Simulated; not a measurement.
# AlBH (doublet): wB97M-V, B2PLYP, RPA-PBE over vertical spin and charge gaps and displaced geometries, cc-pVTZ

Aim: run AlBH (doublet) with these functionals over vertical spin and charge gaps and displaced geometries, and hold them against the top wave-function level at the same points.

The runs use an electronic-structure code, Gaussian basis; cc-pVTZ, all electrons in the functionals, frozen cores in the correlation of double hybrids and RPA.

The runs, in order: wB97M-V, B2PLYP, RPA-PBE, at charge 0, doublet; charge 0, quartet; charge 1, singlet; charge 1, triplet; displaced geometry v1; displaced geometry v2.

21 further runs of the same task are left out: 4 for a known fault of the program, 6 that didn't finish, 11 set aside as unsound or not needed. Runs told in other sessions of the task aren't counted.

## (1) The system

The geometry is a PBE0/def2-TZVP stationary point (not a proven minimum).

3 atoms, charge 0, spin multiplicity 2.

Atoms are counted from 1 here; the program's logs count them from 0.

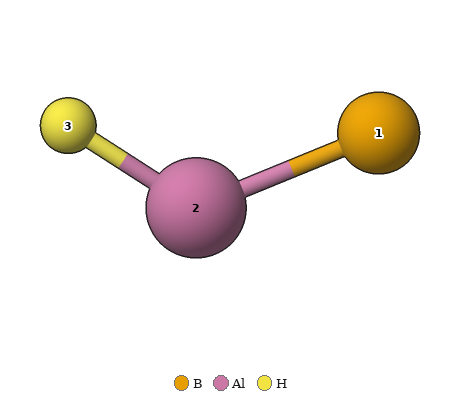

The structure; boron amber, aluminium pink, hydrogen yellow; atoms are numbered from 1 in the order of the file.

As a file:

```xyz
3
AlBH
B     0.0000   -0.1388    1.5159
Al    0.0000    0.0968   -0.5473
H     0.0000   -1.1027   -1.6081
```

No dispersion term is added; wB97M-V holds VV10 nonlocal correlation.

The geometry shown and the zero of energy belong to the point charge 0, doublet. The yardstick, RCCSDT(Q), and other wave-function levels (R restricted, U unrestricted, valence and pair active spaces) come from earlier runs.

## (2) wB97M-V, charge 0, doublet

The input, in.yaml:

```yaml
crystal:
  periodic: [false, false, false]
  atoms:
    - {symbol: B, position_ang: [0.000000, -0.138799, 1.515922]}
    - {symbol: Al, position_ang: [0.000000, 0.096806, -0.547327]}
    - {symbol: H, position_ang: [0.000000, -1.102664, -1.608146]}
basis:
  gaussian: {orbitals: cc-pVTZ}
magnetization: {spin_polarized: true, initial_magnetization: 1}
hamiltonian: {xc: {name: wB97M-V}}
output: {orbitals: {seedname: orbitals}}
```

On the command line:

```
dft run in.yaml --threads 1 --pin off --events-out ev --progress --plain --max-ram 2393MiB
```

What it wrote, shortened:

```text
Functional definition: wB97M-V
  name "wB97M-V"
  cite "Mardirossian & Head-Gordon, J. Chem. Phys. 144, 214110 (2016) doi:10.1063/1.4952647"
  cite "Becke, J. Chem. Phys. 107, 8554 (1997) doi:10.1063/1.475007"
  cite "Vydrov & Van Voorhis, J. Chem. Phys. 133, 244103 (2010) doi:10.1063/1.3521275"
  # Of w^i u^j: cxij and so on, Table III.
[...]
  gx(w, u) = 1 - cx + cx01*u + cx10*w
  gss(w, u) = css00 + css04*u^4 + css10*w + css20*w^2 + css43*w^4*u^3
  gos(w, u) = cos00 + cos10*w + (cos20 + cos21*u)*w^2 + (cos60 + cos61*u)*w^6
[...]
      + integral(e_c_pw_mod_opposite_spin*gos(b97_w_opposite, b97_u_opposite)) + vv10(b, c)
545 factors; their error is unknown
123 factors; integrals over basis functions are off by at most 7.6e-5 eV
[...]
mean field -7283.13349602 eV, -267.6502192937 hartree, gradient 4.8e-6 eV, S^2 1.210144; 5 other end points of the search recorded, 0 dependent functions left out
reference -7283.13353344 eV, -267.6502206688 hartree; 10, 9 occupied and 68, 69 virtual orbitals, 545 factors
Total energy: -7283.13353344 eV, -267.6502206688 hartree
```

It took 19 s on 1 thread of Arm Neoverse V1, shared host.

From the report: ⟨S²⟩ of the determinant 1.210 (pure doublet: 0.75).

## (3) wB97M-V, charge 0, quartet

Edit in.yaml of step 2 so:

```diff
@@ -8,4 +8,4 @@
   gaussian: {orbitals: cc-pVTZ}
-magnetization: {spin_polarized: true, initial_magnetization: 1}
+magnetization: {spin_polarized: true, initial_magnetization: 3}
 hamiltonian: {xc: {name: wB97M-V}}
-output: {orbitals: {seedname: orbitals}}
+output: {forces: true, orbitals: {seedname: orbitals}}
```

Same command.

What it wrote, shortened:

```text
Functional definition: wB97M-V
  name "wB97M-V"
  cite "Mardirossian & Head-Gordon, J. Chem. Phys. 144, 214110 (2016) doi:10.1063/1.4952647"
  cite "Becke, J. Chem. Phys. 107, 8554 (1997) doi:10.1063/1.475007"
  cite "Vydrov & Van Voorhis, J. Chem. Phys. 133, 244103 (2010) doi:10.1063/1.3521275"
  # Of w^i u^j: cxij and so on, Table III.
[...]
  gx(w, u) = 1 - cx + cx01*u + cx10*w
  gss(w, u) = css00 + css04*u^4 + css10*w + css20*w^2 + css43*w^4*u^3
  gos(w, u) = cos00 + cos10*w + (cos20 + cos21*u)*w^2 + (cos60 + cos61*u)*w^6
[...]
      + integral(e_c_pw_mod_opposite_spin*gos(b97_w_opposite, b97_u_opposite)) + vv10(b, c)
545 factors; their error is unknown
123 factors; integrals over basis functions are off by at most 7.6e-5 eV
[...]
mean field -7282.93588708 eV, -267.6429572988 hartree, gradient 4.8e-5 eV, S^2 3.753760; 3 other end points of the search recorded, 0 dependent functions left out
[...]
reference -7282.93592351 eV, -267.6429586377 hartree; 11, 8 occupied and 67, 70 virtual orbitals, 545 factors
Total energy: -7282.93592351 eV, -267.6429586377 hartree
Atom 0 at     0.000000    -0.138799     1.515922 Å, force    -0.000000     0.341905    -1.018497 eV/Å
Atom 1 at     0.000000     0.096806    -0.547327 Å, force    -0.000000    -0.760021     1.036790 eV/Å
Atom 2 at     0.000000    -1.102664    -1.608146 Å, force    -0.000000     0.418115    -0.018292 eV/Å
Dipole moment:     0.000000     0.110089    -0.315736 e Å
```

Wall time 9 s (1 thread of Arm Neoverse V1, shared host).

From the report: ⟨S²⟩ of the determinant 3.754 (pure quartet: 3.75).

From charge 0, doublet: +19.1 kJ/mol.

## (4) wB97M-V, charge 1, singlet

Edit in.yaml of step 3 so:

```diff
@@ -8,4 +8,5 @@
   gaussian: {orbitals: cc-pVTZ}
-magnetization: {spin_polarized: true, initial_magnetization: 3}
+total_charge: 1
+magnetization: {spin_polarized: true, initial_magnetization: 0}
 hamiltonian: {xc: {name: wB97M-V}}
-output: {forces: true, orbitals: {seedname: orbitals}}
+output: {orbitals: {seedname: orbitals}}
```

Same command.

What it wrote, shortened:

```text
Functional definition: wB97M-V
  name "wB97M-V"
  cite "Mardirossian & Head-Gordon, J. Chem. Phys. 144, 214110 (2016) doi:10.1063/1.4952647"
  cite "Becke, J. Chem. Phys. 107, 8554 (1997) doi:10.1063/1.475007"
  cite "Vydrov & Van Voorhis, J. Chem. Phys. 133, 244103 (2010) doi:10.1063/1.3521275"
  # Of w^i u^j: cxij and so on, Table III.
[...]
  gx(w, u) = 1 - cx + cx01*u + cx10*w
  gss(w, u) = css00 + css04*u^4 + css10*w + css20*w^2 + css43*w^4*u^3
  gos(w, u) = cos00 + cos10*w + (cos20 + cos21*u)*w^2 + (cos60 + cos61*u)*w^6
[...]
      + integral(e_c_pw_mod_opposite_spin*gos(b97_w_opposite, b97_u_opposite)) + vv10(b, c)
545 factors; their error is unknown
123 factors; integrals over basis functions are off by at most 7.6e-5 eV
[...]
mean field -7275.58197272 eV, -267.3727059309 hartree, gradient 4.4e-6 eV, S^2 0.302358; 6 other end points of the search recorded, 0 dependent functions left out
reference -7275.58201611 eV, -267.3727075253 hartree; 9, 9 occupied and 69, 69 virtual orbitals, 545 factors
Total energy: -7275.58201611 eV, -267.3727075253 hartree
```

It took 26 s on 1 thread of Arm Neoverse V1, shared host.

From the report: ⟨S²⟩ of the determinant 0.302 (pure singlet: 0.00).

From charge 0, doublet: +728.6 kJ/mol.

## (5) wB97M-V, charge 1, triplet

Edit in.yaml of step 4 so:

```diff
@@ -9,3 +9,3 @@
 total_charge: 1
-magnetization: {spin_polarized: true, initial_magnetization: 0}
+magnetization: {spin_polarized: true, initial_magnetization: 2}
 hamiltonian: {xc: {name: wB97M-V}}
```

The command is unchanged.

What it wrote, shortened:

```text
Functional definition: wB97M-V
  name "wB97M-V"
  cite "Mardirossian & Head-Gordon, J. Chem. Phys. 144, 214110 (2016) doi:10.1063/1.4952647"
  cite "Becke, J. Chem. Phys. 107, 8554 (1997) doi:10.1063/1.475007"
  cite "Vydrov & Van Voorhis, J. Chem. Phys. 133, 244103 (2010) doi:10.1063/1.3521275"
  # Of w^i u^j: cxij and so on, Table III.
[...]
  gx(w, u) = 1 - cx + cx01*u + cx10*w
  gss(w, u) = css00 + css04*u^4 + css10*w + css20*w^2 + css43*w^4*u^3
  gos(w, u) = cos00 + cos10*w + (cos20 + cos21*u)*w^2 + (cos60 + cos61*u)*w^6
[...]
      + integral(e_c_pw_mod_opposite_spin*gos(b97_w_opposite, b97_u_opposite)) + vv10(b, c)
545 factors; their error is unknown
123 factors; integrals over basis functions are off by at most 7.6e-5 eV
[...]
mean field -7275.31343267 eV, -267.3628372660 hartree, gradient 3.0e-6 eV, S^2 2.005085; 4 other end points of the search recorded, 0 dependent functions left out
reference -7275.31347428 eV, -267.3628387954 hartree; 10, 8 occupied and 68, 70 virtual orbitals, 545 factors
Total energy: -7275.31347428 eV, -267.3628387954 hartree
```

Run time: 43 s. Hardware: 1 thread of Arm Neoverse V1, shared host.

From the report: ⟨S²⟩ of the determinant 2.005 (pure triplet: 2.00).

From charge 0, doublet: +754.5 kJ/mol.

## (6) wB97M-V, displaced geometry v1

The input, in.yaml:

```yaml
crystal:
  periodic: [false, false, false]
  atoms:
    - {symbol: B, position_ang: [-0.000645, -0.128695, 1.525075]}
    - {symbol: Al, position_ang: [-0.001478, 0.090767, -0.549327]}
    - {symbol: H, position_ang: [0.046486, -1.049393, -1.652760]}
basis:
  gaussian: {orbitals: cc-pVTZ}
magnetization: {spin_polarized: true, initial_magnetization: 1}
hamiltonian: {xc: {name: wB97M-V}}
output: {orbitals: {seedname: orbitals}}
```

Same command.

What it wrote, shortened:

```text
Functional definition: wB97M-V
  name "wB97M-V"
  cite "Mardirossian & Head-Gordon, J. Chem. Phys. 144, 214110 (2016) doi:10.1063/1.4952647"
  cite "Becke, J. Chem. Phys. 107, 8554 (1997) doi:10.1063/1.475007"
  cite "Vydrov & Van Voorhis, J. Chem. Phys. 133, 244103 (2010) doi:10.1063/1.3521275"
  # Of w^i u^j: cxij and so on, Table III.
[...]
  gx(w, u) = 1 - cx + cx01*u + cx10*w
  gss(w, u) = css00 + css04*u^4 + css10*w + css20*w^2 + css43*w^4*u^3
  gos(w, u) = cos00 + cos10*w + (cos20 + cos21*u)*w^2 + (cos60 + cos61*u)*w^6
[...]
      + integral(e_c_pw_mod_opposite_spin*gos(b97_w_opposite, b97_u_opposite)) + vv10(b, c)
545 factors; their error is unknown
123 factors; integrals over basis functions are off by at most 7.7e-5 eV
[...]
mean field -7283.12972910 eV, -267.6500808619 hartree, gradient 7.0e-6 eV, S^2 1.197900; 5 other end points of the search recorded, 0 dependent functions left out
reference -7283.12976661 eV, -267.6500822404 hartree; 10, 9 occupied and 68, 69 virtual orbitals, 545 factors
Total energy: -7283.12976661 eV, -267.6500822404 hartree
```

Wall time 19 s (1 thread of Arm Neoverse V1, shared host).

From the report: ⟨S²⟩ of the determinant 1.198 (pure doublet: 0.75).

From charge 0, doublet: +0.4 kJ/mol.

## (7) wB97M-V, displaced geometry v2

The input, in.yaml:

```yaml
crystal:
  periodic: [false, false, false]
  atoms:
    - {symbol: B, position_ang: [0.116945, -0.143997, 1.507771]}
    - {symbol: Al, position_ang: [-0.047929, 0.099981, -0.543884]}
    - {symbol: H, position_ang: [0.028691, -1.131912, -1.612883]}
basis:
  gaussian: {orbitals: cc-pVTZ}
magnetization: {spin_polarized: true, initial_magnetization: 1}
hamiltonian: {xc: {name: wB97M-V}}
output: {orbitals: {seedname: orbitals}}
```

Launched as before.

What it wrote, shortened:

```text
Functional definition: wB97M-V
  name "wB97M-V"
  cite "Mardirossian & Head-Gordon, J. Chem. Phys. 144, 214110 (2016) doi:10.1063/1.4952647"
  cite "Becke, J. Chem. Phys. 107, 8554 (1997) doi:10.1063/1.475007"
  cite "Vydrov & Van Voorhis, J. Chem. Phys. 133, 244103 (2010) doi:10.1063/1.3521275"
  # Of w^i u^j: cxij and so on, Table III.
[...]
  gx(w, u) = 1 - cx + cx01*u + cx10*w
  gss(w, u) = css00 + css04*u^4 + css10*w + css20*w^2 + css43*w^4*u^3
  gos(w, u) = cos00 + cos10*w + (cos20 + cos21*u)*w^2 + (cos60 + cos61*u)*w^6
[...]
      + integral(e_c_pw_mod_opposite_spin*gos(b97_w_opposite, b97_u_opposite)) + vv10(b, c)
545 factors; their error is unknown
123 factors; integrals over basis functions are off by at most 7.5e-5 eV
[...]
mean field -7283.12774165 eV, -267.6500078243 hartree, gradient 5.7e-6 eV, S^2 1.208438; 5 other end points of the search recorded, 0 dependent functions left out
reference -7283.12777905 eV, -267.6500091989 hartree; 10, 9 occupied and 68, 69 virtual orbitals, 545 factors
Total energy: -7283.12777905 eV, -267.6500091989 hartree
```

Wall time 19 s (1 thread of Arm Neoverse V1, shared host).

From the report: ⟨S²⟩ of the determinant 1.208 (pure doublet: 0.75).

From charge 0, doublet: +0.6 kJ/mol.

## (8) B2PLYP, charge 0, doublet

The input, in.yaml:

```yaml
crystal:
  periodic: [false, false, false]
  atoms:
    - {symbol: B, position_ang: [0.000000, -0.138799, 1.515922]}
    - {symbol: Al, position_ang: [0.000000, 0.096806, -0.547327]}
    - {symbol: H, position_ang: [0.000000, -1.102664, -1.608146]}
basis:
  gaussian: {orbitals: cc-pVTZ}
magnetization: {spin_polarized: true, initial_magnetization: 1}
hamiltonian: {xc: {name: B2PLYP}}
correlation: {electrons: outside_noble_gas}
```

Launched as before.

What it wrote, shortened:

```text
Functional definition: B2PLYP
  name "B2PLYP"
  cite "Grimme, J. Chem. Phys. 124, 034108 (2006) doi:10.1063/1.2148954"
  cite "Becke, Phys. Rev. A 38, 3098 (1988) doi:10.1103/PhysRevA.38.3098"
  cite "Lee, Yang & Parr, Phys. Rev. B 37, 785 (1988) doi:10.1103/PhysRevB.37.785"
[...]
474 factors; integrals over basis functions are off by at most 1.1e-3 eV
[...]
mean field -7279.09892135 eV, -267.5019514092 hartree, gradient 3.5e-6 eV, S^2 1.511338; 13 other end points of the search recorded, 0 dependent functions left out
6 core orbitals not correlated: weight in the atoms' cores, before any rotation towards them, 1.000 or more for the frozen orbitals, at most 0.000 for the correlated occupied ones
reference -7279.09904639 eV, -267.5019560041 hartree; 4, 3 occupied and 68, 69 virtual orbitals, 474 factors
second order -3.90674652 eV of doubles, -0.00000000 eV of singles
Total energy: -7280.15386795 eV, -267.5407199815 hartree
```

Wall time 21 s (1 thread of Arm Neoverse V1, shared host).

From the report: ⟨S²⟩ of the determinant 1.511 (pure doublet: 0.75). The determinant of B2PLYP (⟨S²⟩ 1.51) is far from a pure spin state, so its energy mixes those of several spin states; that is harmless only where they are near-degenerate.

## (9) B2PLYP, charge 0, quartet

Edit in.yaml of step 8 so:

```diff
@@ -8,3 +8,3 @@
   gaussian: {orbitals: cc-pVTZ}
-magnetization: {spin_polarized: true, initial_magnetization: 1}
+magnetization: {spin_polarized: true, initial_magnetization: 3}
 hamiltonian: {xc: {name: B2PLYP}}
```

Same command.

What it wrote, shortened:

```text
Functional definition: B2PLYP
  name "B2PLYP"
  cite "Grimme, J. Chem. Phys. 124, 034108 (2006) doi:10.1063/1.2148954"
  cite "Becke, Phys. Rev. A 38, 3098 (1988) doi:10.1103/PhysRevA.38.3098"
  cite "Lee, Yang & Parr, Phys. Rev. B 37, 785 (1988) doi:10.1103/PhysRevB.37.785"
[...]
474 factors; integrals over basis functions are off by at most 1.1e-3 eV
[...]
mean field -7278.93197360 eV, -267.4958161923 hartree, gradient 5.8e-6 eV, S^2 3.764496; 4 other end points of the search recorded, 0 dependent functions left out
6 core orbitals not correlated: weight in the atoms' cores, before any rotation towards them, 1.000 or more for the frozen orbitals, at most 0.000 for the correlated occupied ones
reference -7278.93209731 eV, -267.4958207387 hartree; 5, 2 occupied and 67, 70 virtual orbitals, 474 factors
second order -3.82261027 eV of doubles, -0.00000000 eV of singles
Total energy: -7279.96420208 eV, -267.5337498895 hartree
```

Wall time 3.8 s (1 thread of Arm Neoverse V1, shared host).

From the report: ⟨S²⟩ of the determinant 3.764 (pure quartet: 3.75).

From charge 0, doublet: +18.3 kJ/mol.

## (10) B2PLYP, charge 1, singlet

Edit in.yaml of step 9 so:

```diff
@@ -8,3 +8,4 @@
   gaussian: {orbitals: cc-pVTZ}
-magnetization: {spin_polarized: true, initial_magnetization: 3}
+total_charge: 1
+magnetization: {spin_polarized: true, initial_magnetization: 0}
 hamiltonian: {xc: {name: B2PLYP}}
```

The command is unchanged.

What it wrote, shortened:

```text
Functional definition: B2PLYP
  name "B2PLYP"
  cite "Grimme, J. Chem. Phys. 124, 034108 (2006) doi:10.1063/1.2148954"
  cite "Becke, Phys. Rev. A 38, 3098 (1988) doi:10.1103/PhysRevA.38.3098"
  cite "Lee, Yang & Parr, Phys. Rev. B 37, 785 (1988) doi:10.1103/PhysRevB.37.785"
[...]
474 factors; integrals over basis functions are off by at most 1.1e-3 eV
[...]
mean field -7271.62669535 eV, -267.2273521685 hartree, gradient 2.7e-6 eV, S^2 0.755273; 9 other end points of the search recorded, 0 dependent functions left out
6 core orbitals not correlated: weight in the atoms' cores, before any rotation towards them, 1.000 or more for the frozen orbitals, at most 0.000 for the correlated occupied ones
reference -7271.62682834 eV, -267.2273570559 hartree; 3, 3 occupied and 69, 69 virtual orbitals, 474 factors
second order -3.31490428 eV of doubles, -0.00000000 eV of singles
Total energy: -7272.52185250 eV, -267.2602485870 hartree
```

It took 13 s on 1 thread of Arm Neoverse V1, shared host.

From the report: ⟨S²⟩ of the determinant 0.755 (pure singlet: 0.00). The determinant of B2PLYP (⟨S²⟩ 0.76) is far from a pure spin state, so its energy mixes those of several spin states; that is harmless only where they are near-degenerate.

From charge 0, doublet: +736.4 kJ/mol.

## (11) B2PLYP, charge 1, triplet

Edit in.yaml of step 10 so:

```diff
@@ -9,3 +9,3 @@
 total_charge: 1
-magnetization: {spin_polarized: true, initial_magnetization: 0}
+magnetization: {spin_polarized: true, initial_magnetization: 2}
 hamiltonian: {xc: {name: B2PLYP}}
```

Same command.

What it wrote, shortened:

```text
Functional definition: B2PLYP
  name "B2PLYP"
  cite "Grimme, J. Chem. Phys. 124, 034108 (2006) doi:10.1063/1.2148954"
  cite "Becke, Phys. Rev. A 38, 3098 (1988) doi:10.1103/PhysRevA.38.3098"
  cite "Lee, Yang & Parr, Phys. Rev. B 37, 785 (1988) doi:10.1103/PhysRevB.37.785"
[...]
474 factors; integrals over basis functions are off by at most 1.1e-3 eV
[...]
mean field -7271.46372387 eV, -267.2213630772 hartree, gradient 1.1e-8 eV, S^2 2.016791; 5 other end points of the search recorded, 0 dependent functions left out
6 core orbitals not correlated: weight in the atoms' cores, before any rotation towards them, 1.000 or more for the frozen orbitals, at most 0.000 for the correlated occupied ones
reference -7271.46385627 eV, -267.2213679426 hartree; 4, 2 occupied and 68, 70 virtual orbitals, 474 factors
second order -3.18355401 eV of doubles, -0.00000000 eV of singles
Total energy: -7272.32341585 eV, -267.2529561746 hartree
```

Run time: 11 s. Hardware: 1 thread of Arm Neoverse V1, shared host.

From the report: ⟨S²⟩ of the determinant 2.017 (pure triplet: 2.00).

From charge 0, doublet: +755.5 kJ/mol.

## (12) B2PLYP, displaced geometry v1

The input, in.yaml:

```yaml
crystal:
  periodic: [false, false, false]
  atoms:
    - {symbol: B, position_ang: [-0.000645, -0.128695, 1.525075]}
    - {symbol: Al, position_ang: [-0.001478, 0.090767, -0.549327]}
    - {symbol: H, position_ang: [0.046486, -1.049393, -1.652760]}
basis:
  gaussian: {orbitals: cc-pVTZ}
magnetization: {spin_polarized: true, initial_magnetization: 1}
hamiltonian: {xc: {name: B2PLYP}}
correlation: {electrons: outside_noble_gas}
```

The command is unchanged.

What it wrote, shortened:

```text
Functional definition: B2PLYP
  name "B2PLYP"
  cite "Grimme, J. Chem. Phys. 124, 034108 (2006) doi:10.1063/1.2148954"
  cite "Becke, Phys. Rev. A 38, 3098 (1988) doi:10.1103/PhysRevA.38.3098"
  cite "Lee, Yang & Parr, Phys. Rev. B 37, 785 (1988) doi:10.1103/PhysRevB.37.785"
[...]
474 factors; integrals over basis functions are off by at most 1.2e-3 eV
[...]
mean field -7279.09340793 eV, -267.5017487948 hartree, gradient 5.1e-6 eV, S^2 1.511322; 12 other end points of the search recorded, 0 dependent functions left out
6 core orbitals not correlated: weight in the atoms' cores, before any rotation towards them, 1.000 or more for the frozen orbitals, at most 0.000 for the correlated occupied ones
reference -7279.09353242 eV, -267.5017533696 hartree; 4, 3 occupied and 68, 69 virtual orbitals, 474 factors
second order -3.92193300 eV of doubles, -0.00000000 eV of singles
Total energy: -7280.15245433 eV, -267.5406680321 hartree
```

Run time: 21 s. Hardware: 1 thread of Arm Neoverse V1, shared host.

From the report: ⟨S²⟩ of the determinant 1.511 (pure doublet: 0.75). The determinant of B2PLYP (⟨S²⟩ 1.51) is far from a pure spin state, so its energy mixes those of several spin states; that is harmless only where they are near-degenerate.

From charge 0, doublet: +0.1 kJ/mol.

## (13) B2PLYP, displaced geometry v2

The input, in.yaml:

```yaml
crystal:
  periodic: [false, false, false]
  atoms:
    - {symbol: B, position_ang: [0.116945, -0.143997, 1.507771]}
    - {symbol: Al, position_ang: [-0.047929, 0.099981, -0.543884]}
    - {symbol: H, position_ang: [0.028691, -1.131912, -1.612883]}
basis:
  gaussian: {orbitals: cc-pVTZ}
magnetization: {spin_polarized: true, initial_magnetization: 1}
hamiltonian: {xc: {name: B2PLYP}}
correlation: {electrons: outside_noble_gas}
```

Launched as before.

What it wrote, shortened:

```text
Functional definition: B2PLYP
  name "B2PLYP"
  cite "Grimme, J. Chem. Phys. 124, 034108 (2006) doi:10.1063/1.2148954"
  cite "Becke, Phys. Rev. A 38, 3098 (1988) doi:10.1103/PhysRevA.38.3098"
  cite "Lee, Yang & Parr, Phys. Rev. B 37, 785 (1988) doi:10.1103/PhysRevB.37.785"
[...]
474 factors; integrals over basis functions are off by at most 1.1e-3 eV
[...]
mean field -7279.09065413 eV, -267.5016475943 hartree, gradient 2.9e-6 eV, S^2 1.508268; 13 other end points of the search recorded, 0 dependent functions left out
6 core orbitals not correlated: weight in the atoms' cores, before any rotation towards them, 1.000 or more for the frozen orbitals, at most 0.000 for the correlated occupied ones
reference -7279.09077979 eV, -267.5016522124 hartree; 4, 3 occupied and 68, 69 virtual orbitals, 474 factors
second order -3.90662681 eV of doubles, -0.00000000 eV of singles
Total energy: -7280.14556903 eV, -267.5404150020 hartree
```

Run time: 24 s. Hardware: 1 thread of Arm Neoverse V1, shared host.

From the report: ⟨S²⟩ of the determinant 1.508 (pure doublet: 0.75). The determinant of B2PLYP (⟨S²⟩ 1.51) is far from a pure spin state, so its energy mixes those of several spin states; that is harmless only where they are near-degenerate.

From charge 0, doublet: +0.8 kJ/mol.

(Continued in part 2 of 2.)
